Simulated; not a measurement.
# Al2O3 (R-3c): V_O, q = +1, part 2 of 2

How does the lattice of Al2O3 (R-3c) respond to V_O at charge +1, and which states lie at the filling edge? The model is a cell of 80 host atoms with 1 O taken out.

Plane-wave PAW DFT, PBEsol; relaxation and single points of a defect supercell at fixed charge in a uniform background.

So far: Set-up; Relaxation, PBEsol.

## (2) Relaxation, PBEsol (continued)

Level of this step: plane-wave PAW DFT, PBEsol; relaxation of all atoms of a defect supercell at fixed charge in a uniform background; PAW set soft_1.

Step by step:

```
step  energy less that of the first step (eV)  largest force component (eV/Å)
   1                                   0.0000                          2.6581
   2                                  -2.0733                          1.5800
   3                                  -3.1504                          0.1201
   4                                  -3.1552                          0.0212
   5                                  -3.1553                          0.0017
```

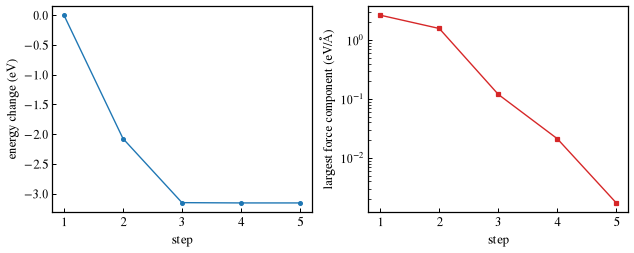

Energy and largest force along the relaxation.

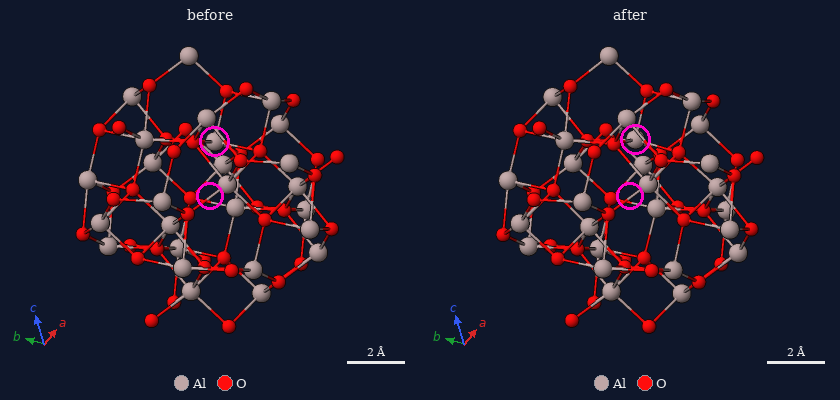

Before and after: the atoms that start within 5 Å of the centre. Al53, which moves most, is ringed if it is among them. A ring with no atom in it marks the empty centre.

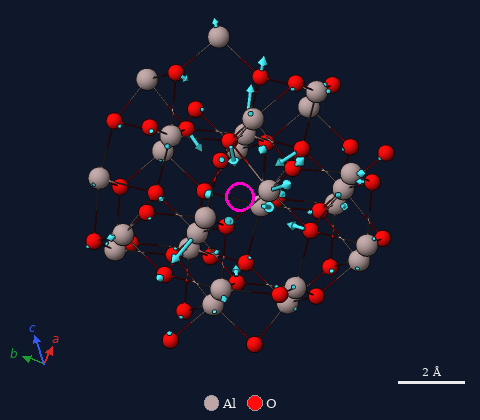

Displacements in the relaxation from the typed sites near the centre, exaggerated, the mean shift taken out; the longest in the cell stands for 0.09 Å. A ring marks the centre wherever it is empty.

The atoms that moved most (Å, from the sites as typed, ahead of the random displacement, the mean shift of all atoms taken out):

| atom | dx | dy | dz | length |
| --- | --- | --- | --- | --- |
| Al53 | 0.038 | -0.060 | 0.060 | 0.093 |
| Al52 | 0.033 | -0.062 | -0.060 | 0.093 |
| Al41 | 0.025 | 0.060 | 0.047 | 0.080 |
| Al2 | -0.064 | 0.008 | -0.047 | 0.079 |
| O79 | -0.053 | 0.031 | 0.008 | 0.062 |
| O16 | 0.000 | 0.061 | -0.008 | 0.062 |
| O56 | 0.015 | 0.031 | -0.035 | 0.049 |
| O45 | -0.034 | 0.003 | 0.035 | 0.049 |

The largest force component ends at 0.0017 eV/Å, within the tolerance of 0.02 eV/Å. The energy fell by 3.16 eV, counted from the randomly displaced start.

The atoms nearest to the centre after the run:

```
atom  distance (Å)
Al41         1.908
 Al2         1.912
Al53         2.037
Al52         2.042
 O79         2.432
 O16         2.433
 O57         2.551
 O18         2.558
```

## (3) Single point on the relaxed structure

The relaxed structure is kept and the sampling changed to a 2×2×2 shifted mesh. This run also reports how far each state near the gap is spread, and the spin density at the nuclei.

The sampling is now a 2×2×2 shifted mesh.

The input, qp1_M1.point/input.yaml:

```yaml
crystal:
  checkpoint: "../qp1_M1.relax.run"
  host: checkpoint
total_charge: 1
basis:
  ecutwfc: 420
  xc_grid: 2
hamiltonian:
  xc: pbesol
  pseudopotentials: { kind: paw, paw: { folder: soft_1 }, xc_functional: pbe }
kpoints:
  mp_grid: { grid: [2, 2, 2], shift: [0.5, 0.5, 0.5] }
magnetization:
  spin_polarized: true
  initial_magnetization: 1
  spin_locking: { lock_magnetization: hard }
scf:
  occupations: { method: fermi_dirac, width: 0.01 }
  max_iter: 60
output:
  forces: true
  eigenvalues: true
  charged_corrections:
    epsilon: [3.29, 3.29, 3.26]
    static_epsilon: [9.66, 9.66, 11.75]
    defect_position: [0.625, 0.277916, 0.472084]
  eigenstates: { localisation: true }
  populations: true
  efg: {}
checkpoint:
  read: "../qp1_M1.relax.run"
  write: "../qp1_M1.point.run"
  compress: false
  write_wavefunctions: false
  write_every: 100000
```

Run with:

```console
$ dft run input.yaml --threads 4 --pin off --max-ram 7536MiB --backend cpu --events-out ev --progress --plain --runs-dir out
```

Numbers of over 12 decimals in the logs are rounded to 6 here.

Log:

```text
[...]
Warning: at least one further symmetry operation maps every atom of the structure, as the run holds it, onto an atom to within 2.96e-5 (fractional), and is not used: no operation is sought that the atoms, as the run holds them, miss by more than 2.00e-5, [...]
crystal.checkpoint: the structure is that of <dir>, a `relax` run, at its step 5: its result, under pbesol at a charge of 1 e; 79 atoms read, 0 with a starting moment; crystal.structure_sha256 for this input is
[...]
Crystal: 79 atoms, lattice volume = 654.364 Å³
Basis set: ecut = 420 eV, 12761 PW (Γ), exchange–correlation on 144×144×144 points (8 copies of the dense FFT grid, shifted against one another)
Bands: 268, of which v1, the nominal top of the filled ones, is band 189 counted from 1 (188 counted from 0)
Symmetry: 1 space group operations
[...]
k-points: 4 of 8 (time reversal used)
[...]
Starting moments: Σ|m| = 1 μB on 79 of 79 sites; this step starts from the density that it was given
[...]
iter 1 solved again at ethr=2.61e-7 eV; its pass at ethr=3.10e-3 eV (dr2=9.85e-4 eV) is discarded
[...]
SCF iter   7: F=-43275.846575 eV  HF=-43275.846575 eV  |F-HF|=3.86e-10  |Δ(HF+E_count)|=   4.55e-9  Δρ=3.13e-7 (↑2.57e-7 ↓3.13e-7)  dr2=1.28e-9  dr2_m=1.19e-10  M=1.000 μB ∫|m|=1.024 μB  ethr=8.93e-12  ⟨swp⟩=3.0  Hψ=4685  notcnv=0
SCF 1 converged in 7 iterations: F = -43275.846575 eV  dr2 = 1.28e-9
[...]
SCF converged after 7 iterations
Stability checked in part: among states of this total moment the steps that led to this state did not find it unstable. No probe was made; neither looks for a lower state of another moment (fixed_total_moment; see scf.lower_state_search)
Magnetization: 1.0000 μB (189.0000 up, 188.0000 down)
Absolute magnetization: 1.0258 μB (∫|ρ↑−ρ↓|, with the PAW one-centre terms)
[...]
Per-site moments (μB) at R_I (Å): [(0.000117789, 0.751443), (0.018778, 0.749293), (6.297121159409847e-5, 0.754163), [... 76 left out ...]
Free energy (F): -43275.846575 eV
[...]
Internal energy: -43275.846575 eV  (E = F + TS)
E sigma→0 (E₀):  -43275.846575 eV
Fermi energy:    11.037945 (↑ 12.632709, ↓ 9.802480) eV
[...]
--- Forces (eV/Å), atoms counted from 1 ---
  atom   1  Al     0.00313673    -0.00147669     0.01031620
  atom   2  Al     0.04063785    -0.00054122     0.01462184
  [... 13 atoms left out ...]
  atom  16  O     -0.00493409    -0.02516169    -0.00714982
  [... 1 atom left out ...]
  atom  18  O     -0.01285207    -0.00037636    -0.00814402
  [... 22 atoms left out ...]
  atom  41  Al    -0.01886765    -0.03703357    -0.01590176
  [... 3 atoms left out ...]
  atom  45  O      0.01512682     0.00454264    -0.00686146
  [... 6 atoms left out ...]
  atom  52  Al    -0.01525508     0.02021334     0.02297611
  atom  53  Al    -0.00924082     0.02463696    -0.02346862
  [... 2 atoms left out ...]
  atom  56  O     -0.01172616    -0.01141682     0.00721429
  atom  57  O      0.00734672     0.01133455     0.00947632
  [... 21 atoms left out ...]
  atom  79  O      0.02474229    -0.00980660     0.00714542
  max |Σ_I F_I| component: 1.96e-6 eV/Å
--- PAW observables at the nuclei: V_zz in 10²¹ V/m², potentials from the cell's mean, atoms counted from 1 ---
  [... 2 lines on atoms farther from the defect left out ...]
  atom   2  Al V_zz =    +2.572331   η = 0.2427   by run symmetry: allowed
            electrostatic potential = -1232.078160 V   contact ρ = 10082.641919 e/Å³   contact ρ_s (e/Å³): all electrons +0.889333, valence +0.912600
  [... 26 lines on atoms farther from the defect left out ...]
  atom  16  O  V_zz =    -4.128980   η = 0.3732   by run symmetry: allowed
[...]
atom  18  O  V_zz =    -4.551240   η = 0.7577   by run symmetry: allowed
[...]
atom  41  Al V_zz =    +2.573475   η = 0.2424   by run symmetry: allowed
[...]
atom  45  O  V_zz =    -3.411888   η = 0.6205   by run symmetry: allowed
[...]
atom  52  Al V_zz =    +1.687434   η = 0.2033   by run symmetry: allowed
[...]
atom  53  Al V_zz =    +1.688006   η = 0.2038   by run symmetry: allowed
[...]
atom  56  O  V_zz =    -3.411941   η = 0.6206   by run symmetry: allowed
[...]
atom  57  O  V_zz =    -4.552186   η = 0.7572   by run symmetry: allowed
[...]
atom  79  O  V_zz =    -4.129705   η = 0.3730   by run symmetry: allowed
[...]
F Makov-Payne    = n/a  (the rows are of the electrons' constant alone; dft place-levels tells what screens the charge)
[...]
--- Band table (eV; the first three rows and the last of 8) ---
[...]
[... further k-points left out ...]
--- Löwdin populations: 79 sites ---
  site symbol       q [e]    m [muB]
     0     Al      1.7219     0.0013
     1     Al      1.8336     0.2134
  [... 13 atoms left out ...]
    15      O      6.7665     0.0295
  [... 1 atom left out ...]
    17      O      6.7663     0.0290
  [... 22 atoms left out ...]
    40     Al      1.8335     0.2132
  [... 3 atoms left out ...]
    44      O      6.7761     0.0145
  [... 6 atoms left out ...]
    51     Al      1.7713     0.1039
    52     Al      1.7713     0.1038
  [... 2 atoms left out ...]
    55      O      6.7761     0.0145
    56      O      6.7663     0.0290
  [... 21 atoms left out ...]
    78      O      6.7665     0.0295
  spilling = 0.008050 (of n_electrons = 377.000000)
```

It took 53 s on 4 threads of Intel Xeon 6975P-C (Granite Rapids), shared host; peak memory 3.8 GiB; 3.3 min of CPU time.

Under PBEsol at a 2×2×2 shifted mesh the largest force component on this structure is 0.04 eV/Å.

States next to the filling edge at the first k-point, on the run's own zero (eigenstates.tsv). The participation number counts the atoms that a state is spread over, of 79; bands count from 0.

| spin | band | energy (eV) | occupation | participation | largest share on | share |
| --- | --- | --- | --- | --- | --- | --- |
| down | 182 | 7.679 | 1.00 | 40.1 | O48 | 0.05 |
| down | 183 | 7.691 | 1.00 | 38.2 | O27 | 0.06 |
| down | 184 | 7.723 | 1.00 | 43.2 | O5 | 0.04 |
| down | 185 | 7.735 | 1.00 | 34.4 | O66 | 0.06 |
| down | 186 | 7.896 | 1.00 | 43.6 | O39 | 0.04 |
| down | 187 | 7.902 | 1.00 | 46.8 | O36 | 0.03 |
| down | 188 | 11.698 | 0.00 | 10.4 | Al2 | 0.18 |
| down | 189 | 15.072 | 0.00 | 75.5 | Al2 | 0.02 |
| down | 190 | 15.871 | 0.00 | 12.6 | Al41 | 0.17 |
| down | 191 | 16.209 | 0.00 | 16.5 | Al53 | 0.11 |
| down | 192 | 16.321 | 0.00 | 39.3 | Al2 | 0.07 |
| up | 183 | 7.687 | 1.00 | 38.9 | O27 | 0.06 |
| up | 184 | 7.717 | 1.00 | 42.7 | O5 | 0.04 |
| up | 185 | 7.731 | 1.00 | 34.2 | O66 | 0.05 |
| up | 186 | 7.891 | 1.00 | 43.0 | O39 | 0.04 |
| up | 187 | 7.896 | 1.00 | 46.2 | O36 | 0.03 |
| up | 188 | 10.275 | 1.00 | 10.2 | Al2 | 0.19 |
| up | 189 | 14.890 | 0.00 | 27.7 | Al2 | 0.11 |
| up | 190 | 15.220 | 0.00 | 21.2 | Al41 | 0.14 |
| up | 191 | 15.556 | 0.00 | 12.0 | Al52 | 0.14 |
| up | 192 | 15.976 | 0.00 | 24.7 | Al52 | 0.09 |
| up | 193 | 16.591 | 0.00 | 63.3 | Al52 | 0.05 |

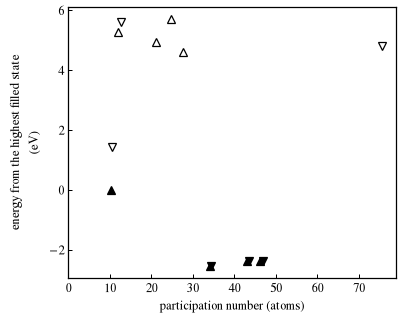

States next to the filling edge at the first k-point: energy against spread. Filled marks are occupied, open marks empty; triangles up and down are the spins.

Under PBEsol at the first k-point of a 2×2×2 shifted mesh, the highest filled state is spin up, spread over 10 of 79 atoms, and the lowest empty one, 1.42 eV above it, is spin down, spread over 10 of 79 atoms.

Löwdin populations of the atoms near the centre, and their excess over far atoms of the same element, which can also hold differences between inequivalent host sites (the log counts sites from 0):

| atom | distance from the centre (Å) | electrons | excess |
| --- | --- | --- | --- |
| Al41 | 1.91 | 1.834 | 0.109 |
| Al2 | 1.91 | 1.834 | 0.109 |
| Al53 | 2.04 | 1.771 | 0.047 |
| Al52 | 2.04 | 1.771 | 0.047 |
| O79 | 2.43 | 6.766 | -0.010 |
| O16 | 2.43 | 6.766 | -0.010 |
| O57 | 2.55 | 6.766 | -0.010 |
| O18 | 2.56 | 6.766 | -0.010 |

The atoms' spheres hold 0.27 of the 1 μB, none over 0.03 μB.

Contact couplings A = (2/3) μ0 ge μB gN μN ρs / (2S h), for each element's most abundant magnetic isotope:

| atom | isotope | distance from the centre (Å) | contact spin density (e/Å³) | A (MHz) |
| --- | --- | --- | --- | --- |
| Al2 | 27Al | 1.91 | 0.889 | 153.6 |
| Al41 | 27Al | 1.91 | 0.888 | 153.4 |
| Al52 | 27Al | 2.04 | 0.180 | 31.1 |
| Al53 | 27Al | 2.04 | 0.180 | 31.1 |
| O18 | 17O | 2.56 | 0.247 | -22.2 |
| O57 | 17O | 2.55 | 0.246 | -22.1 |
| O16 | 17O | 2.43 | 0.226 | -20.3 |
| O79 | 17O | 2.43 | 0.226 | -20.3 |
| O47 | 17O | 2.66 | 0.140 | -12.6 |
| O64 | 17O | 2.66 | 0.140 | -12.6 |

## (4) Summary of results

```yaml
charge: +1
total_moment: 1.00 μB, locked in the input
energy_gained_in_the_first_finished_relaxation_of_this_state_as_set_up: 3.16 eV, from the randomly displaced start
largest_displacement_from_the_ideal_sites: 0.09 Å
atoms_nearest_to_the_centre: Al 1.91, Al 1.91, Al 2.04, Al 2.04, O 2.43, O 2.43 Å
correction_by_place_levels_image_charge_and_alignment_pbesol: 0.10 eV
highest_filled_state_at_the_first_k_point: spin up, spread over 10 of 79 atoms
lowest_empty_state_at_the_first_k_point: 1.42 eV above it, spin down, spread over 10 of 79 atoms
largest_contact_hyperfine_coupling: 154 MHz (27Al, Al2)
```

At charge +1 the cell relaxes by 3.16 eV from its start (a figure that depends in part on that start) in its first finished relaxation; after the last one (PBEsol) atoms stand up to 0.09 Å from the ideal sites; at the first k-point the highest filled state is spread over 10 of 79 atoms and the lowest empty one lies 1.42 eV above it. place-levels (PBEsol) holds charge +1 at 1 μB, and puts (+2/+1) at 2.17 eV and (+1/0) at 2.68 eV above the valence top, with a gap of 6.60 eV. The energy fell by 3.155 eV from the randomly displaced start; against the sites as typed, Al53 ends farthest off, by 0.09 Å, once the mean shift is taken out. Against a neutral run at the same places, place-levels reads the difference in charge as narrow (0.84 Å where it is widest against the cell, wide from 1.34 Å); the carrier so read can be that of either run. Keep in mind: PBEsol makes the gap too small and tends to spread out bound carriers.

[Logs are printed without paths, hosts, clocks, repeated set-up lines and the standing remarks that a program may print on its own settings, such as how far it seeks lower states.]

[Hosts, paths, dates, database ids (printed as entryN), source tags and the programs' standing remarks are cut or masked in the printed files.]

[A defect's name tells the site on which it was built; relaxed atoms can leave that site.]

[For some hosts the program warned that the k-mesh of the response run may be too coarse for force constants and the static dielectric constant; such warnings are not shown here.]
